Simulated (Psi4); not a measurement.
# wB97X/def2-SVP run of C6H6 (SMILES C=C1C=CC=C1)

Aim: the vertical ionisation energy of C6H6 at wB97X/def2-SVP, from 2 runs. Input form: a Python script.

Program for the calculation: Psi4 1.11.

1 further run of the same task is left out (set aside as unsound or not needed).

**The experiment to reproduce.**

From NIST CCCBDB, for the gas: dipole moment 0.42 D.

The runs below are set against these values where they give the same quantity.

### 1 The system as given

C6H6: 12 atoms, total charge 0, spin state singlet. SMILES: `C=C1C=CC=C1`. Geometry: relaxed at PBE0-D4/def2-TZVP.

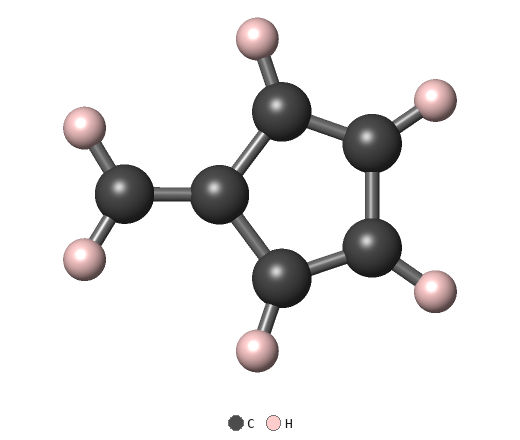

The structure, seen from a chosen angle (carbon dark grey, hydrogen pink).

### 2 Energy and forces at wB97X/def2-SVP

Contents of job.py:

```python
import psi4

psi4.set_memory('1600 MB')
psi4.set_num_threads(1)
psi4.core.set_output_file('psi4.out', False)

molecule = psi4.geometry("""
C
C 1 1.336047
C 2 1.464752 1 126.8287
C 3 1.346037 2 107.78541 1 179.96819
C 4 1.466417 3 109.04265 2 0.0041
C 5 1.345999 4 109.04072 3 -0.00142
H 1 1.084226 2 121.33672 6 -0.00042
H 1 1.08432 7 117.32068 2 -179.98648
H 3 1.080512 4 127.64726 5 -179.99396
H 4 1.081752 3 126.40277 9 0.00257
H 5 1.081772 6 126.40885 2 179.99317
H 6 1.080614 5 127.64034 11 -0.01043
symmetry c1
no_reorient
no_com
""")

options = {'basis': 'def2-SVP', 'reference': 'rks', 'puream': True, 'e_convergence': 1e-09, 'd_convergence': 1e-08, 'scf_type': 'pk', 'dft_radial_points': 99, 'dft_spherical_points': 590}
psi4.set_options(options)

e_tot, wfn = psi4.gradient("WB97X", return_wfn=True)
psi4.oeprop(wfn, "MAYER_INDICES", "MULLIKEN_CHARGES", "DIPOLE", title="WB97X")
print('gradient / Eh bohr^-1')
print(e_tot.np.round(6))
print(f'energy = {wfn.energy():.10f} Eh')
```

Started as:

```sh
$ python job.py
```

psi4.out, shortened:

```text
[...]
  Running in c1 symmetry.
[...]
  Nuclear repulsion =  201.663544855809675
[...]
  Multiplicity = 1
[...]
  Nalpha       = 21
  Nbeta        = 21
[...]
    Number of basis functions: 114
[...]
   @RKS iter   1:  -231.79046718514832   -3.62736e-01   4.53938e-03 ADIIS/DIIS
[...]
   @RKS iter  12:  -231.95542443989254   -1.21361e-11   3.92524e-09 DIIS
[...]
    Orbital Energies [Eh]
    ---------------------
    Doubly Occupied:
       1A    -10.291036     2A    -10.280907     3A    -10.268987
       4A    -10.268886     5A    -10.263629     6A    -10.263604
       7A     -0.996588     8A     -0.882095     9A     -0.829921
      10A     -0.749091    11A     -0.658193    12A     -0.645403
      13A     -0.617148    14A     -0.549761    15A     -0.506716
      16A     -0.500067    17A     -0.488423    18A     -0.472141
      19A     -0.447390    20A     -0.353371    21A     -0.317894
[...]
  @RKS Final Energy:  -231.95542443989254
   => Energetics <=
    Nuclear Repulsion Energy =            201.6635448558096755
    One-Electron Energy =                -710.0949081662179196
    Two-Electron Energy =                 300.3950545207997038
    DFT Exchange-Correlation Energy =     -23.9191156502840272
    Empirical Dispersion Energy =           0.0000000000000000
    VV10 Nonlocal Energy =                  0.0000000000000000
    Total Energy =                       -231.9554244398925675
[...]
  -Total Gradient:
     Atom            X                  Y                   Z
    ------   -----------------  -----------------  -----------------
       1       -0.000004159127     0.000048388957    -0.001618366986
       2       -0.000015443756     0.000072248671     0.005788992670
       3        0.000012951281     0.001016602629    -0.002655713803
       4        0.000005665230     0.000572241186     0.000702868282
       5       -0.000005048414    -0.000540433852     0.000649226868
       6        0.000005597908    -0.001185406223    -0.002635110312
       7        0.000008288732    -0.006198086857     0.003573053745
       8        0.000003313048     0.006140800344     0.003530380042
       9       -0.000001294653     0.007208339861     0.002262948541
      10       -0.000003601964     0.004276807242    -0.005922917930
      11       -0.000000298853    -0.004274830321    -0.005904725633
      12       -0.000006147969    -0.007136983699     0.002243784391
[...]
 Multipole Moments:
 ------------------------------------------------------------------------------------
     Multipole            Electronic (a.u.)      Nuclear  (a.u.)        Total (a.u.)
 ------------------------------------------------------------------------------------
 L = 1.  Multiply by 2.5417464519 to convert [e a0] to [Debye]
 Dipole X            :         -0.0004142            0.0004967            0.0000825
 Dipole Y            :         -0.0000349            0.0000546            0.0000197
 Dipole Z            :          0.9328393           -1.1860569           -0.2532176
 Magnitude           :                                                    0.2532176
[...]
  Mulliken Charges: (a.u.)
   Center  Symbol    Alpha    Beta     Spin     Total
       1     C     3.01375  3.01375  0.00000 -0.02750
       2     C     3.02503  3.02503  0.00000 -0.05007
       3     C     2.99875  2.99875  0.00000  0.00250
       4     C     3.00835  3.00835  0.00000 -0.01671
       5     C     3.00835  3.00835  0.00000 -0.01670
       6     C     2.99877  2.99877  0.00000  0.00246
       7     H     0.47934  0.47934  0.00000  0.04131
       8     H     0.47932  0.47932  0.00000  0.04135
       9     H     0.49903  0.49903  0.00000  0.00194
      10     H     0.49515  0.49515  0.00000  0.00971
      11     H     0.49514  0.49514  0.00000  0.00972
[...]
```

On the terminal:

```text
gradient / Eh bohr^-1
[[-4.000e-06  4.800e-05 -1.618e-03]
 [-1.500e-05  7.200e-05  5.789e-03]
 [ 1.300e-05  1.017e-03 -2.656e-03]
 [ 6.000e-06  5.720e-04  7.030e-04]
 [-5.000e-06 -5.400e-04  6.490e-04]
 [ 6.000e-06 -1.185e-03 -2.635e-03]
 [ 8.000e-06 -6.198e-03  3.573e-03]
 [ 3.000e-06  6.141e-03  3.530e-03]
 [-1.000e-06  7.208e-03  2.263e-03]
 [-4.000e-06  4.277e-03 -5.923e-03]
 [-0.000e+00 -4.275e-03 -5.905e-03]
 [-6.000e-06 -7.137e-03  2.244e-03]]
energy = -231.9554244399 Eh
```

Run time: 38 s. Hardware: 1 thread of Intel Xeon 6975P-C (Granite Rapids), shared host; peak memory 0.85 GiB.

### 3 The doublet cation, same level

Contents of c6h6.xyz:

```xyz
12
C6H6
C     -0.818100    -1.597600     0.906600
C     -0.269900    -0.537800     0.305500
C      0.652900     0.430400     0.902600
C      0.964800     1.337500    -0.041700
C      0.261500     0.997400    -1.282700
C     -0.471600    -0.113400    -1.081700
H     -1.493400    -2.259800     0.376500
H     -0.605400    -1.830200     1.944100
H      1.002400     0.394600     1.924400
H      1.624900     2.186300     0.076600
H      0.333200     1.561600    -2.202900
H     -1.104400    -0.624200    -1.793300
```

Contents of calc.py:

```python
import psi4

psi4.set_memory(1600000000)
psi4.set_num_threads(1)
psi4.core.set_output_file('output.dat', False)

with open('c6h6.xyz') as f:
    atoms = ''.join(f.readlines()[2:])
mol = psi4.geometry('1 2\n' + atoms + 'symmetry c1\nno_reorient\nno_com')

psi4.set_options({
    'basis': 'def2-SVP',
    'reference': 'uks',
    'puream': True,
    'e_convergence': 1e-09,
    'd_convergence': 1e-08,
    'scf_type': 'pk',
    'dft_radial_points': 99,
    'dft_spherical_points': 590,
    'maxiter': 200,
})

e, wfn = psi4.gradient("WB97X", return_wfn=True)
psi4.oeprop(wfn, "QUADRUPOLE", "WIBERG_LOWDIN_INDICES", "MULLIKEN_CHARGES", title="WB97X")
print('gradient / Eh bohr^-1')
print(e.np.round(6))
print(f'energy = {wfn.energy():.10f} Eh')
for k, v in sorted(psi4.core.scalar_variables().items()):
    print(f'{k:45s} {v:18.10f}')
```

Started as:

```sh
$ python calc.py
```

output.dat, shortened:

```text
[...]
  Running in c1 symmetry.
[...]
  Nuclear repulsion =  201.663546874712381
[...]
  Multiplicity = 2
[...]
  Nalpha       = 21
  Nbeta        = 20
[...]
    Number of basis functions: 114
[...]
   @UKS iter   1:  -231.57384394618214   -1.46113e-01   2.93402e-03 ADIIS/DIIS
[...]
   @UKS iter  16:  -231.64696183529063   -3.15481e-12   5.62987e-09 DIIS
[...]
   @S^2 Observed:                7.679731703E-01
[...]
  @UKS Final Energy:  -231.64696183529063
   => Energetics <=
    Nuclear Repulsion Energy =            201.6635468747123809
    One-Electron Energy =                -700.3554602391715207
    Two-Electron Energy =                 290.8272797075319431
    DFT Exchange-Correlation Energy =     -23.7823281783634570
    Empirical Dispersion Energy =           0.0000000000000000
    VV10 Nonlocal Energy =                  0.0000000000000000
    Total Energy =                       -231.6469618352906537
[...]
  -Total Gradient:
     Atom            X                  Y                   Z
    ------   -----------------  -----------------  -----------------
       1        0.001745990878     0.003423685119    -0.001984692296
       2        0.002080197856     0.004093249422    -0.002379241532
       3        0.021320276431     0.039687413372    -0.020481853627
       4        0.005789193474    -0.028931506634     0.072906313977
       5       -0.049665136122    -0.055770601230    -0.024864166326
       6        0.019392493528     0.038778619999    -0.023903221363
       7        0.004513520416     0.004450443463     0.003451946705
       8       -0.001350558941     0.001596738831    -0.006832942769
       9       -0.003415451567    -0.000433799066    -0.008425204204
      10       -0.004482256214    -0.006118329995    -0.000093084167
      11       -0.000972319763    -0.004416046288     0.006069058028
      12        0.005048166567     0.003648290975     0.006532896860
[...]
```

The script printed:

```text
gradient / Eh bohr^-1
[[ 1.7460e-03  3.4240e-03 -1.9850e-03]
 [ 2.0800e-03  4.0930e-03 -2.3790e-03]
 [ 2.1320e-02  3.9687e-02 -2.0482e-02]
 [ 5.7890e-03 -2.8932e-02  7.2906e-02]
 [-4.9665e-02 -5.5771e-02 -2.4864e-02]
 [ 1.9392e-02  3.8779e-02 -2.3903e-02]
 [ 4.5140e-03  4.4500e-03  3.4520e-03]
 [-1.3510e-03  1.5970e-03 -6.8330e-03]
 [-3.4150e-03 -4.3400e-04 -8.4250e-03]
 [-4.4820e-03 -6.1180e-03 -9.3000e-05]
 [-9.7200e-04 -4.4160e-03  6.0690e-03]
 [ 5.0480e-03  3.6480e-03  6.5330e-03]]
energy = -231.6469618353 Eh
CURRENT ENERGY                                   -231.6469618353
CURRENT REFERENCE ENERGY                         -231.6469618353
DD SOLVATION ENERGY                                 0.0000000000
DFT FUNCTIONAL TOTAL ENERGY                      -231.6469618353
DFT TOTAL ENERGY                                 -231.6469618353
DFT VV10 ENERGY                                     0.0000000000
DFT XC ENERGY                                     -23.7823281784
GRID ELECTRONS ALPHA                               20.9999994467
GRID ELECTRONS BETA                                19.9999991988
GRID ELECTRONS TOTAL                               40.9999986455
NUCLEAR REPULSION ENERGY                          201.6635468747
ONE-ELECTRON ENERGY                              -700.3554602392
PCM POLARIZATION ENERGY                             0.0000000000
PE ENERGY                                           0.0000000000
SCF ITERATION ENERGY                             -231.6469618353
SCF ITERATIONS                                     16.0000000000
SCF TOTAL ENERGY                                 -231.6469618353
TWO-ELECTRON ENERGY                               290.8272797075
XC GRID RADIAL POINTS                              99.0000000000
XC GRID SPHERICAL POINTS                          590.0000000000
XC GRID TOTAL POINTS                           653121.0000000000
```

Wall time 63 s (1 thread of Intel Xeon 6975P-C (Granite Rapids), shared host); peak memory 0.85 GiB.

### 4 Outcome

Level: wB97X/def2-SVP.

| quantity | value |
| --- | --- |
| singlet C6H6: total energy | -231.95542 Eh |
| singlet C6H6: dipole moment | 0.64 D |
| singlet C6H6: HOMO energy | -8.65 eV |
| singlet C6H6: LUMO energy | 0.28 eV |
| singlet C6H6: HOMO–LUMO gap | 8.93 eV |
| singlet C6H6: largest force on an atom | 0.389 eV/Å |
| doublet cation: total energy | -231.64696 Eh |
| doublet cation: HOMO energy (highest over α and β) | -15.38 eV |
| doublet cation: LUMO energy (lowest over α and β) | -8.12 eV |
| doublet cation: ⟨S²⟩ | 0.768 |
| doublet cation: largest force on an atom | 4.047 eV/Å |
| vertical ionisation energy (to the doublet cation) | 8.394 eV |

Removing an electron at fixed nuclei costs 8.39 eV (810 kJ/mol). The largest force (singlet C6H6) is 0.39 eV/Å: the shape isn't a stationary point for this species at this level. −ε(HOMO) before ionisation, 8.65 eV, is 0.26 eV above this ionisation energy. At wB97X/def2-SVP: The measured dipole moment is 0.42 D (NIST CCCBDB); the computed value is 0.22 D (53 %) too high. Mulliken charges (doublet cation) run from -0.16 on C2 to +0.16 on C3; they depend strongly on the basis.
